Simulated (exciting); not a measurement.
# Core excitons at the Br K edge of RbBr, part 2 of 2

How far do the exchange and direct terms reshape the Br K edge of RbBr?

exciting sodium; X-ray absorption, core-level Bethe-Salpeter equation, exchange and statically screened direct term, Tamm-Dancoff, all-electron LAPW+lo LDA.

So far. Step 6 (Exchange alone): Maxima (height): 5.4 eV (0.84) and 17.8 eV (0.60). The spectrum is that of the independent-particle run within 1 %. Step 7 (Direct term alone): Maxima (height): 1.4 eV (1.00), 7.6 eV (0.37) and 15.9 eV (0.48). The spectrum is that of the singlet run within 1 %.

**8. Another input**

In this try the input is made faulty on purpose, to show what that does.

File input.xml:

```
<input>
  <title>RbBr</title>
  <structure speciespath="." autormt="false" epslat="1.0e-5">
    <crystal>
      <basevect>7.7971560646 0.0000000000 0.0000000000</basevect>
      <basevect>0.0000000000 7.7971560646 0.0000000000</basevect>
      <basevect>0.0000000000 0.0000000000 7.7971560646</basevect>
    </crystal>
    <species speciesfile="Rb.xml" rmt="2.464">
      <atom coord="0.0000000000 0.0000000000 0.0000000000"/>
    </species>
    <species speciesfile="Br.xml" rmt="2.300">
      <atom coord="0.5000000000 0.5000000000 0.5000000000"/>
    </species>
  </structure>
  <groundstate do="skip" xctype="LDA_PW" ngridk="4 4 4" rgkmax="7" gmaxvr="14" nempty="8" swidth="0.001" maxscl="100" epsengy="1e-5"/>
  <xs xstype="BSE" ngridk="4 4 4" ngridq="4 4 4" vkloff="0.097 0.273 0.493" rgkmax="7" nempty="35" gqmax="3" lmaxapwwf="5" lmaxemat="2" broad="0.04630" tevout="true">
    <energywindow intv="487.837 489.454" points="439"/>
    <screening screentype="full" nempty="8"/>
    <BSE xas="true" xasspecies="2" xasatom="1" xasedge="K" bsetype="singlet" nstlxas="1 31"/>
    <qpointset>
      <qpoint>0 0 0</qpoint>
    </qpointset>
    <plan>
      <doonly task="scrgeneigvec"/>
      <doonly task="scrwritepmat"/>
      <doonly task="screen"/>
      <doonly task="scrcoulint"/>
    </plan>
  </xs>
</input>
```

File input.xml for the last start (plan only):

```
  <plan>
    <doonly task="bse"/>
  </plan>
```

Command:

```
$ OMP_NUM_THREADS=1 mpirun -n 4 exciting
$ OMP_NUM_THREADS=4 exciting
```

Numbers of over 12 decimals in the logs are rounded to 6 here.

The log of the run:

```text
| EXCITING SODIUM started for task scrgeneigvec ( 401)                         =
One-shot GS runs for BSE calculations
One-shot GS runs for k+qmt/2 grids
Info(xsgeneigvec): Generating eigenvectors for Q-point      1
Using screening GS parameters.
Info(xsgeneigvec): Generation of eigenvectors finished
| EXCITING SODIUM started for task scrwritepmat ( 420)                         =
Info(writepmatxs): Momentum matrix elements finished
Info(scrwritepmat): Momentum matrix elements for screening finished
| EXCITING SODIUM started for task screen ( 430)                               =
[...]
Info(setup_bse_block): Setting up RR part of hamiltonian
Info(setup_bse_block): Singlet spin state
Info(bse): Diagonalizing RR Hamiltonian (TDA)
Info(bse): Invoking Lapack routine ZHEEVR
      3968 eigen solutions found in the interval:
         i1=       1 i2=    3968
Info(bse): Writing excition energies and oscillator strengths to text file.
Info(makespectrum_dist): Making spectrum using formula for coupling with time reversed AR basis.
Info(makespectrum_dist): Using formalism for vanishing momentum transfer.
Info(writederived): Writing quantities derived from the macroscopic dielectric function.
Info(bselauncher): Spectrum finished for iqmt=  1
Info(bselauncher): All done for BSE type singlet
```

Run time: 5.1 min. Hardware: 4 MPI ranks of Arm Neoverse V2, shared host.

The input has a fault: far too few empty states in the screening. The spectrum differs from the singlet run by 8 % r.m.s. The highest maximum lies at 1.0 eV (1.08), against 1.4 eV (1.00). Too few states underscreen, so the attraction is too strong.

| E (eV) | first run | this run |
| --- | --- | --- |
| -9.0 | 0.03 | 0.03 |
| -8.0 | 0.03 | 0.04 |
| -7.0 | 0.04 | 0.04 |
| -6.0 | 0.05 | 0.05 |
| -5.0 | 0.06 | 0.07 |
| -4.0 | 0.09 | 0.10 |
| -3.0 | 0.12 | 0.14 |
| -2.0 | 0.20 | 0.23 |
| -1.0 | 0.36 | 0.43 |
| 0.0 | 0.68 | 0.82 |
| 1.0 | 0.98 | 1.08 |
| 2.0 | 0.99 | 1.01 |
| 3.0 | 0.94 | 0.90 |
| 4.0 | 0.73 | 0.67 |
| 5.0 | 0.47 | 0.44 |
| 6.0 | 0.35 | 0.34 |
| 7.0 | 0.35 | 0.34 |
| 8.0 | 0.36 | 0.35 |
| 9.0 | 0.33 | 0.32 |
| 10.0 | 0.33 | 0.33 |
| 11.0 | 0.37 | 0.36 |
| 12.0 | 0.44 | 0.43 |
| 13.0 | 0.47 | 0.46 |
| 14.0 | 0.46 | 0.45 |
| 15.0 | 0.46 | 0.45 |
| 16.0 | 0.48 | 0.46 |
| 17.0 | 0.42 | 0.40 |
| 18.0 | 0.35 | 0.33 |
| 19.0 | 0.32 | 0.30 |
| 20.0 | 0.31 | 0.29 |
| 21.0 | 0.29 | 0.27 |
| 22.0 | 0.25 | 0.24 |

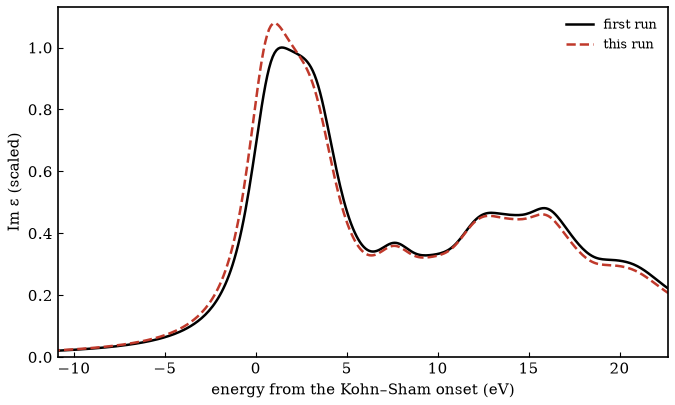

This run beside the first singlet run.

**9. The levels of theory side by side**

```
      level  curve passes 0.15 (eV)  highest maximum (eV)  its height
         IP                     0.5                   5.4        0.84
        RPA                     0.5                   5.4        0.84
direct only                    -2.5                   1.4        1.00
    singlet                    -2.5                   1.4        1.00
```

| E (eV) | IP | RPA | direct only | singlet |
| --- | --- | --- | --- | --- |
| -9.0 | 0.02 | 0.02 | 0.03 | 0.03 |
| -8.0 | 0.02 | 0.02 | 0.03 | 0.03 |
| -7.0 | 0.02 | 0.02 | 0.04 | 0.04 |
| -6.0 | 0.02 | 0.02 | 0.05 | 0.05 |
| -5.0 | 0.03 | 0.03 | 0.06 | 0.06 |
| -4.0 | 0.03 | 0.03 | 0.09 | 0.09 |
| -3.0 | 0.04 | 0.04 | 0.12 | 0.12 |
| -2.0 | 0.06 | 0.06 | 0.20 | 0.20 |
| -1.0 | 0.08 | 0.08 | 0.36 | 0.36 |
| 0.0 | 0.12 | 0.12 | 0.68 | 0.68 |
| 1.0 | 0.20 | 0.20 | 0.98 | 0.98 |
| 2.0 | 0.33 | 0.33 | 0.99 | 0.99 |
| 3.0 | 0.46 | 0.46 | 0.94 | 0.94 |
| 4.0 | 0.60 | 0.60 | 0.73 | 0.73 |
| 5.0 | 0.80 | 0.80 | 0.47 | 0.47 |
| 6.0 | 0.76 | 0.76 | 0.35 | 0.35 |
| 7.0 | 0.51 | 0.51 | 0.35 | 0.35 |
| 8.0 | 0.42 | 0.42 | 0.36 | 0.36 |
| 9.0 | 0.42 | 0.42 | 0.33 | 0.33 |
| 10.0 | 0.38 | 0.38 | 0.33 | 0.33 |
| 11.0 | 0.34 | 0.34 | 0.37 | 0.37 |
| 12.0 | 0.33 | 0.33 | 0.44 | 0.44 |
| 13.0 | 0.39 | 0.39 | 0.47 | 0.47 |
| 14.0 | 0.44 | 0.44 | 0.46 | 0.46 |
| 15.0 | 0.47 | 0.47 | 0.46 | 0.46 |
| 16.0 | 0.49 | 0.49 | 0.48 | 0.48 |
| 17.0 | 0.57 | 0.57 | 0.42 | 0.42 |
| 18.0 | 0.60 | 0.60 | 0.35 | 0.35 |
| 19.0 | 0.54 | 0.54 | 0.32 | 0.32 |
| 20.0 | 0.49 | 0.49 | 0.31 | 0.31 |
| 21.0 | 0.49 | 0.49 | 0.29 | 0.29 |
| 22.0 | 0.49 | 0.49 | 0.25 | 0.25 |

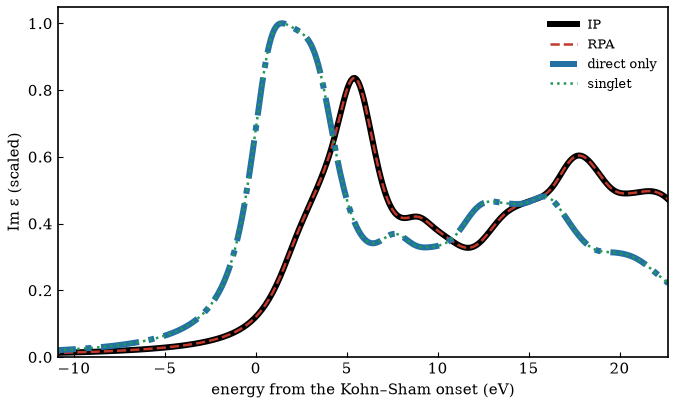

The spectrum at each level.

**10. Results**

```json
{
  "absorber and edge": "Br K, atom 2",
  "surroundings": "8 Rb at 3.57 Å (cubic, site symmetry m-3m)",
  "first bright state": "-0.17 eV from the Kohn–Sham onset, on this mesh",
  "highest maximum": "1.4 eV",
  "cost of the BSE run": "14 min on 4 MPI ranks of Arm Neoverse V2, shared host; the last task ran on as many threads"
}
```

**Reading.** Is a core exciton bound? Undecided on this mesh: the first bright state (over 5 % of the brightest) lies at -0.17 eV from the Kohn–Sham onset and at -0.70 eV from the lowest bare transition of its own mesh; weaker or dark states reach down to -0.82 eV. Exchange alone changes the independent-particle spectrum by 0.0 % r.m.s. Leaving exchange out of the full kernel changes the spectrum by 0.0 % r.m.s. A mesh of 64 points doesn't converge binding energies, and fine structure above the first lines is partly noise of the mesh. Exchange and the short-range direct term aren't converged in the kernel cutoff. The zero comes from the unshifted 4×4×4 ground-state mesh; it is exact only where the band minimum lies on that mesh. The Kohn–Sham onset, 13287 eV, is no photon energy: the scale needs a rigid shift. Bands and screening come from semilocal DFT, whose small gap overscreens. Vibrations and energy-dependent lifetimes are left out. The structure is a Materials Project entry, computed there, and may be a hypothetical form.

[Banner, clock and machine lines of the logs are left out without a mark of their own.]

[Logs are printed without paths, hosts, clocks, repeated set-up lines and the standing remarks that a program may print on its own settings, such as how far it seeks lower states.]

[Hosts, paths, dates, database ids (printed as entryN), source tags and the programs' standing remarks are cut or masked in the printed files.]
